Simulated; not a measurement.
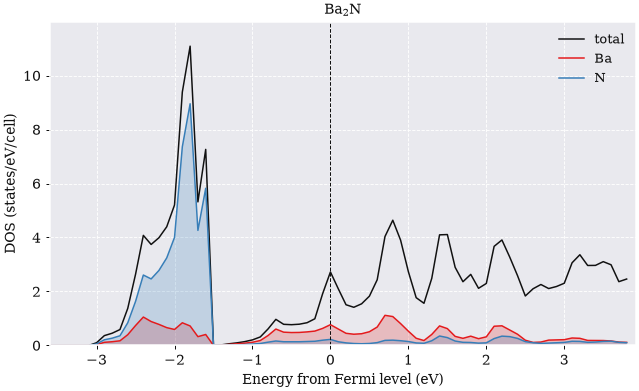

Density of states. Energies are counted from the Fermi level. The partial curves are projected on Löwdin-orthogonalised atomic shells; they sum to less than the total at higher energies, where shells without a projector contribute.

Calculation on Ba₂N, space group R-3m, 3 atoms in the cell.

DFT PBEsol, scalar-relativistic, plane waves, PAW, no spin polarisation, 12×12×12 k mesh, 420 eV cutoff, Gaussian smearing of 0.1 eV.

### What is the density of states at the Fermi level?

It is a metal. The density of states at the Fermi level isn't well fixed here: it changes fast, and within 0.3 eV it runs from 0.84 to 2.7 per eV and cell.

### Where is the tallest peak in the window, and which states make it?

The tallest peak in the window is at −1.8 eV; by projected weight it is N almost alone.

The electron count is odd and the run has no spin polarisation, so a magnetic state may lie lower.

Timing: the PBEsol single point behind this (3 atoms in its input) took 90 s of wall time on one thread of Intel Xeon Platinum 8259CL (Skylake/Cascade Lake), with a peak memory of 0.94 GiB. The host was shared, so the time is rough. The program was a development build.
